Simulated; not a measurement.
# NHCl (quartet): the correlation ladder at distance Cl1–H2 along a hydrogen transfer = 1.504 Å, 6-31G, part 2 of 2

Gaussian basis; 6-31G, core rule «outside noble gas», up to 6 orbitals frozen. Earlier steps stand in the parts before.

### 9 CASSCF and MRCISD+Q, 5 electrons in 5 orbitals

The input, in.yaml:

```yaml
crystal:
  periodic: [false, false, false]
  atoms:
    - {symbol: Cl, position_ang: [0.000000, 0.000000, -1.379333]}
    - {symbol: H, position_ang: [0.000000, 0.000000, 0.124667]}
    - {symbol: N, position_ang: [0.000000, 0.000000, 1.254667]}
basis:
  gaussian: {orbitals: 6-31G}
magnetization: {spin_polarized: false, initial_magnetization: 3}
correlation: {method: fic_mrcisd_q, electrons: outside_noble_gas, active_space: {window: {electrons: 5, orbitals: 5}}}
```

Started as:

```sh
> dft run in.yaml --threads 1 --pin off --events-out ev --progress --plain --max-ram 3968MiB --backend cpu
```

Standard output (excerpt; [...] marks lines left out):

```text
Functional definition: HF
  name "HF"
  cite "Fock, Z. Phys. 61, 126 (1930) doi:10.1007/BF01340294"
  parent pbe
[...]
304 factors; integrals over basis functions are off by at most 2.6e-4 eV
[...]
mean field -13996.24146301 eV, -514.3523867725 hartree, gradient 4.8e-6 eV, S^2 3.750000; 3 other end points of the search recorded, 0 dependent functions left out
reference -13996.24146301 eV, -514.3523867725 hartree; 14, 11 occupied and 10, 13 virtual orbitals, 304 factors
state -13997.02311762 eV, -514.3811120495 hartree
contracted CI cycle   1: correlation 0.00000000 eV, 0.0000000000 hartree, residual 1.24e1 eV
contracted CI cycle   2: correlation -2.32275724 eV, -0.0853597540 hartree, residual 2.15e0 eV
contracted CI cycle   3: correlation -2.41066872 eV, -0.0885904413 hartree, residual 5.66e-1 eV
contracted CI cycle   4: correlation -2.41714651 eV, -0.0888284957 hartree, residual 2.17e-1 eV
contracted CI cycle   5: correlation -2.41842601 eV, -0.0888755166 hartree, residual 1.23e-1 eV
contracted CI cycle   6: correlation -2.41883001 eV, -0.0888903632 hartree, residual 6.46e-2 eV
contracted CI cycle   7: correlation -2.41893310 eV, -0.0888941517 hartree, residual 2.74e-2 eV
contracted CI cycle   8: correlation -2.41894863 eV, -0.0888947224 hartree, residual 9.41e-3 eV
contracted CI cycle   9: correlation -2.41895029 eV, -0.0888947835 hartree, residual 3.18e-3 eV
contracted CI cycle  10: correlation -2.41895049 eV, -0.0888947907 hartree, residual 1.04e-3 eV
state -13997.02311762 eV, -514.3811120495 hartree; corrected -13999.55029364 eV, -514.4739840553 hartree
Total energy: -13999.55029364 eV, -514.4739840553 hartree
```

Wall time 0.87 s (1 thread of AMD EPYC 7R13, shared host).

From the report: 11 determinants; active occupations 1.97, 1.00, 1.00, 1.00, 0.03.

### 10 CASSCF and NEVPT2, 5 electrons in 5 orbitals

in.yaml: that of step 9 with these lines changed.

```diff
@@ -9,2 +9,2 @@
 magnetization: {spin_polarized: false, initial_magnetization: 3}
-correlation: {method: fic_mrcisd_q, electrons: outside_noble_gas, active_space: {window: {electrons: 5, orbitals: 5}}}
+correlation: {method: sc_nevpt2, electrons: outside_noble_gas, active_space: {window: {electrons: 5, orbitals: 5}}}
```

The command is unchanged.

Standard output:

```text
Functional definition: HF
  name "HF"
  cite "Fock, Z. Phys. 61, 126 (1930) doi:10.1007/BF01340294"
  parent pbe
  exchange = exact_x
  correlation = 0
304 factors; integrals over basis functions are off by at most 2.6e-4 eV
mean field evaluation 1: about -13995.0324 eV, gradient 1.4e1 eV
mean field evaluation 2: about -13995.0478 eV, gradient 1.4e1 eV
mean field evaluation 4: about -13996.1917 eV, gradient 1.5e0 eV
mean field evaluation 8: about -13996.2343 eV, gradient 4.3e-1 eV
mean field evaluation 16: about -13996.2415 eV, gradient 4.8e-6 eV
mean field evaluation 32: about -13995.1731 eV, gradient 2.0e0 eV
mean field -13996.24146301 eV, -514.3523867725 hartree, gradient 4.8e-6 eV, S^2 3.750000; 3 other end points of the search recorded, 0 dependent functions left out
reference -13996.24146301 eV, -514.3523867725 hartree; 14, 11 occupied and 10, 13 virtual orbitals, 304 factors
state -13997.02311762 eV, -514.3811120495 hartree
state -13997.02311762 eV, -514.3811120495 hartree; corrected -13999.08936176 eV, -514.4570451212 hartree
Total energy: -13999.08936176 eV, -514.4570451212 hartree
```

Run time: 0.45 s. Hardware: 1 thread of AMD EPYC 7R13, shared host.

From the report: 11 determinants; active occupations 1.97, 1.00, 1.00, 1.00, 0.03.

### 11 CASSCF and MRCISD+Q, 13 electrons in 9 orbitals

in.yaml: that of step 10 with these lines changed.

```diff
@@ -9,2 +9,2 @@
 magnetization: {spin_polarized: false, initial_magnetization: 3}
-correlation: {method: sc_nevpt2, electrons: outside_noble_gas, active_space: {window: {electrons: 5, orbitals: 5}}}
+correlation: {method: fic_mrcisd_q, electrons: outside_noble_gas, active_space: {window: {electrons: 13, orbitals: 9}, shells: [{species: Cl, l: s, shell: 3}, {species: Cl, l: p, shell: 3}, {species: H, l: s, shell: 1}, {species: "N", l: s, shell: 2}, {species: "N", l: p, shell: 2}]}}
```

Launched as before.

Standard output (excerpt; [...] marks lines left out):

```text
Functional definition: HF
  name "HF"
  cite "Fock, Z. Phys. 61, 126 (1930) doi:10.1007/BF01340294"
  parent pbe
[...]
483 factors; integrals over basis functions are off by at most 6.5e-8 eV
[...]
mean field -13996.24156805 eV, -514.3523906327 hartree, gradient 4.8e-6 eV, S^2 3.750000; 3 other end points of the search recorded, 0 dependent functions left out
reference -13996.24156805 eV, -514.3523906327 hartree; 14, 11 occupied and 10, 13 virtual orbitals, 483 factors
state -13997.25423955 eV, -514.3896056239 hartree
contracted CI cycle   1: correlation 0.00000000 eV, 0.0000000000 hartree, residual 1.20e1 eV
contracted CI cycle   2: correlation -2.12976960 eV, -0.0782675893 hartree, residual 2.31e0 eV
contracted CI cycle   3: correlation -2.21852286 eV, -0.0815292113 hartree, residual 4.82e-1 eV
contracted CI cycle   4: correlation -2.22266145 eV, -0.0816813019 hartree, residual 1.12e-1 eV
contracted CI cycle   5: correlation -2.22288047 eV, -0.0816893505 hartree, residual 2.64e-2 eV
contracted CI cycle   6: correlation -2.22289169 eV, -0.0816897629 hartree, residual 6.08e-3 eV
contracted CI cycle   7: correlation -2.22289227 eV, -0.0816897843 hartree, residual 1.41e-3 eV
state -13997.25423955 eV, -514.3896056239 hartree; corrected -13999.56041782 eV, -514.4743561120 hartree
Total energy: -13999.56041782 eV, -514.4743561120 hartree
Checks for a lower state left out: starts, orbital_swaps
```

It took 2.1 s on 1 thread of AMD EPYC 7R13, shared host; peak memory 0.35 GiB.

From the report: 320 determinants; active occupations 2.00, 2.00, 2.00, 1.99, 1.97, 1.00, 1.00, 1.00, 0.04.

### 12 CASSCF and NEVPT4(SD), 13 electrons in 9 orbitals

The input, in.yaml:

```yaml
crystal:
  periodic: [false, false, false]
  atoms:
    - {symbol: Cl, position_ang: [0.000000, 0.000000, -1.379333]}
    - {symbol: H, position_ang: [0.000000, 0.000000, 0.124667]}
    - {symbol: N, position_ang: [0.000000, 0.000000, 1.254667]}
basis:
  gaussian: {orbitals: 6-31G}
magnetization: {spin_polarized: false, initial_magnetization: 3}
correlation: {method: fic_nevpt4_sd, electrons: outside_noble_gas, active_space: {window: {electrons: 13, orbitals: 9}, shells: [{species: Cl, l: s, shell: 3}, {species: Cl, l: p, shell: 3}, {species: H, l: s, shell: 1}, {species: "N", l: s, shell: 2}, {species: "N", l: p, shell: 2}]}}
```

The command is unchanged.

Standard output:

```text
Functional definition: HF
  name "HF"
  cite "Fock, Z. Phys. 61, 126 (1930) doi:10.1007/BF01340294"
  parent pbe
  exchange = exact_x
  correlation = 0
483 factors; integrals over basis functions are off by at most 6.5e-8 eV
mean field evaluation 1: about -13995.0324 eV, gradient 1.4e1 eV
mean field evaluation 2: about -13995.0479 eV, gradient 1.4e1 eV
mean field evaluation 4: about -13996.1918 eV, gradient 1.5e0 eV
mean field evaluation 8: about -13996.2344 eV, gradient 4.3e-1 eV
mean field evaluation 16: about -13996.2416 eV, gradient 4.8e-6 eV
mean field evaluation 32: about -13995.1721 eV, gradient 2.0e0 eV
mean field -13996.24156805 eV, -514.3523906327 hartree, gradient 4.8e-6 eV, S^2 3.750000; 3 other end points of the search recorded, 0 dependent functions left out
reference -13996.24156805 eV, -514.3523906327 hartree; 14, 11 occupied and 10, 13 virtual orbitals, 483 factors
state -13997.25423955 eV, -514.3896056239 hartree
state -13997.25423955 eV, -514.3896056239 hartree; corrected -13999.50605495 eV, -514.4723583132 hartree
Total energy: -13999.50605495 eV, -514.4723583132 hartree
Checks for a lower state left out: starts, orbital_swaps
```

Run time: 1.9 s. Hardware: 1 thread of AMD EPYC 7R13, shared host; peak memory 0.35 GiB.

From the report: 320 determinants; active occupations 2.00, 2.00, 2.00, 1.99, 1.97, 1.00, 1.00, 1.00, 0.04.

### 13 CASSCF and NEVPT2, 13 electrons in 9 orbitals

The input, in.yaml:

```yaml
crystal:
  periodic: [false, false, false]
  atoms:
    - {symbol: Cl, position_ang: [0.000000, 0.000000, -1.379333]}
    - {symbol: H, position_ang: [0.000000, 0.000000, 0.124667]}
    - {symbol: N, position_ang: [0.000000, 0.000000, 1.254667]}
basis:
  gaussian: {orbitals: 6-31G}
magnetization: {spin_polarized: false, initial_magnetization: 3}
correlation: {method: sc_nevpt2, electrons: outside_noble_gas, active_space: {window: {electrons: 13, orbitals: 9}, shells: [{species: Cl, l: s, shell: 3}, {species: Cl, l: p, shell: 3}, {species: H, l: s, shell: 1}, {species: "N", l: s, shell: 2}, {species: "N", l: p, shell: 2}]}}
```

The command is unchanged.

Standard output:

```text
Functional definition: HF
  name "HF"
  cite "Fock, Z. Phys. 61, 126 (1930) doi:10.1007/BF01340294"
  parent pbe
  exchange = exact_x
  correlation = 0
483 factors; integrals over basis functions are off by at most 6.5e-8 eV
mean field evaluation 1: about -13995.0324 eV, gradient 1.4e1 eV
mean field evaluation 2: about -13995.0479 eV, gradient 1.4e1 eV
mean field evaluation 4: about -13996.1918 eV, gradient 1.5e0 eV
mean field evaluation 8: about -13996.2344 eV, gradient 4.3e-1 eV
mean field evaluation 16: about -13996.2416 eV, gradient 4.8e-6 eV
mean field evaluation 32: about -13995.1721 eV, gradient 2.0e0 eV
mean field -13996.24156805 eV, -514.3523906327 hartree, gradient 4.8e-6 eV, S^2 3.750000; 3 other end points of the search recorded, 0 dependent functions left out
reference -13996.24156805 eV, -514.3523906327 hartree; 14, 11 occupied and 10, 13 virtual orbitals, 483 factors
state -13997.25423955 eV, -514.3896056239 hartree
state -13997.25423955 eV, -514.3896056239 hartree; corrected -13999.01196657 eV, -514.4542009004 hartree
Total energy: -13999.01196657 eV, -514.4542009004 hartree
Checks for a lower state left out: starts, orbital_swaps
```

It took 0.72 s on 1 thread of AMD EPYC 7R13, shared host.

From the report: 320 determinants; active occupations 2.00, 2.00, 2.00, 1.99, 1.97, 1.00, 1.00, 1.00, 0.04.

### 14 How many determinants matter

Natural occupations of the CASSCF valence state about the gap (report; correlated orbitals 4 to 9): 1.994, 1.966, 1.003, 1.001, 1.001, 0.038. The count of effectively unpaired electrons, Σ n²(2 − n)², is 3.01; a single determinant of this spin has 3.

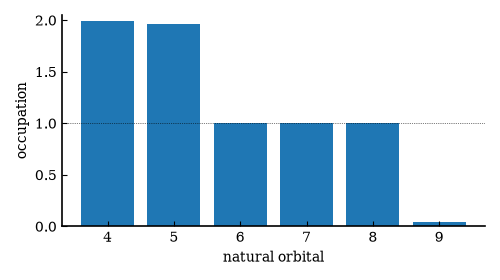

Natural occupations of the CASSCF valence state.

### 15 All levels against the top one

The yardstick is UCCSDT(Q), where the cluster series has nearly closed. Rows without a time come out of other runs: HF, MP2 and CCSD of CCSD(T), CCSDT of CCSDT(Q), CASSCF and MRCISD of the multireference runs.

Differences are taken before rounding.

```tsv
method	energy from the lowest RHF (meV)	from UCCSDT(Q) (meV)	time
RHF	0.0	+3351.1	
UHF	-374.8	+2976.3	
RMP2	-2736.2	+614.9	
UMP2	-2755.0	+596.0	
CISD	-3149.4	+201.6	1.7 s
RCCSD	-3285.2	+65.8	
UCCSD	-3294.3	+56.7	
RCCSD(T)	-3334.0	+17.0	0.6 s
UCCSD(T)	-3336.2	+14.8	0.51 s
BCCD(T)	-3333.1	+18.0	0.75 s
RCCSDT	-3345.8	+5.2	
UCCSDT	-3347.7	+3.4	
RCCSDT(Q)	-3349.0	+2.0	4.5 s
UCCSDT(Q)	-3351.1	0	3.7 s
CASSCF pair	-781.7	+2569.4	
NEVPT2 pair	-2847.9	+503.2	0.45 s
MRCISD pair	-3200.6	+150.5	
MRCISD+Q pair	-3308.8	+42.2	0.87 s
CASSCF valence	-1012.8	+2338.3	
NEVPT2 valence	-2770.5	+580.6	0.72 s
NEVPT4(SD) valence	-3264.6	+86.5	1.9 s
MRCISD valence	-3235.7	+115.4	
MRCISD+Q valence	-3319.0	+32.1	2.1 s
```

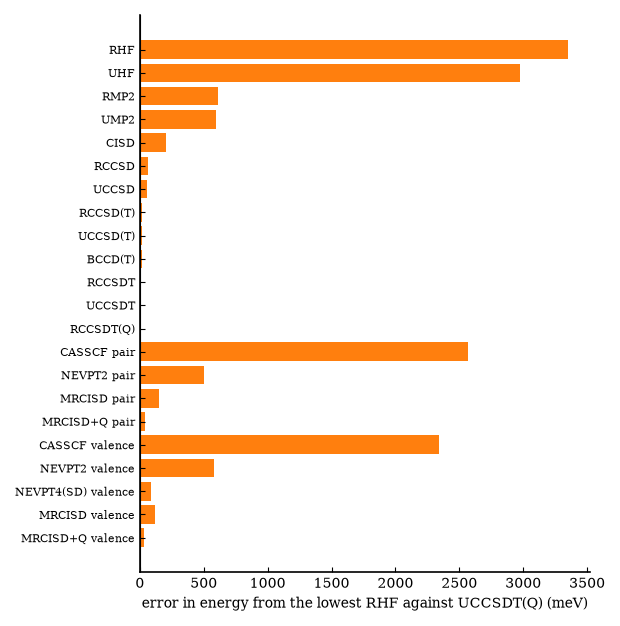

Deviations from UCCSDT(Q), method by method.

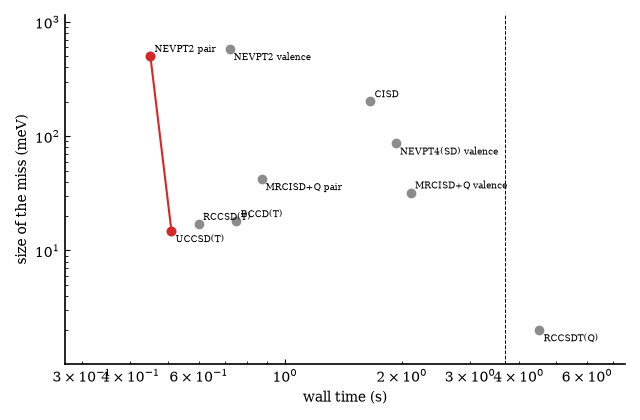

Accuracy for the time spent; red marks the levels that beat every quicker one drawn (of those quicker than the yardstick), and the dashed line is the time of UCCSDT(Q). Times are from a shared host. Runs this short are mostly start-up, so their order is noise.

### 16 Summary of results

What follows sums up all 2 parts.

| quantity | value |
| --- | --- |
| UCCSDT(Q) below the RHF energy | -3.3511 eV |
| RMP2 from UCCSDT(Q) | +614.9 meV |
| UMP2 from UCCSDT(Q) | +596.0 meV |
| RCCSD from UCCSDT(Q) | +65.8 meV |
| RCCSD(T) from UCCSDT(Q) | +17.0 meV |
| UCCSD(T) from UCCSDT(Q) | +14.8 meV |
| RCCSDT(Q) from UCCSDT(Q) | +2.0 meV |
| NEVPT2 pair from UCCSDT(Q) | +503.2 meV |
| MRCISD+Q pair from UCCSDT(Q) | +42.2 meV |
| NEVPT2 valence from UCCSDT(Q) | +580.6 meV |
| levels within 1 kcal/mol (43 meV) | RCCSD(T), UCCSD(T), BCCD(T), RCCSDT, UCCSDT, RCCSDT(Q), MRCISD+Q pair, MRCISD+Q valence |
| T1 diagnostic | 0.034 |
| effectively unpaired electrons | 3.01 |

**Reading.** RCCSD(T) misses by +17.0 meV, 0.5 % of the correlation energy. One determinant dominates. Of the multireference levels listed MRCISD+Q valence comes nearest in total energy (+32.1 meV), which doesn't show that its space is the better one. These misses are within one basis, not against nature; the frozen cores of restricted and unrestricted runs differ, which can shift their rows.
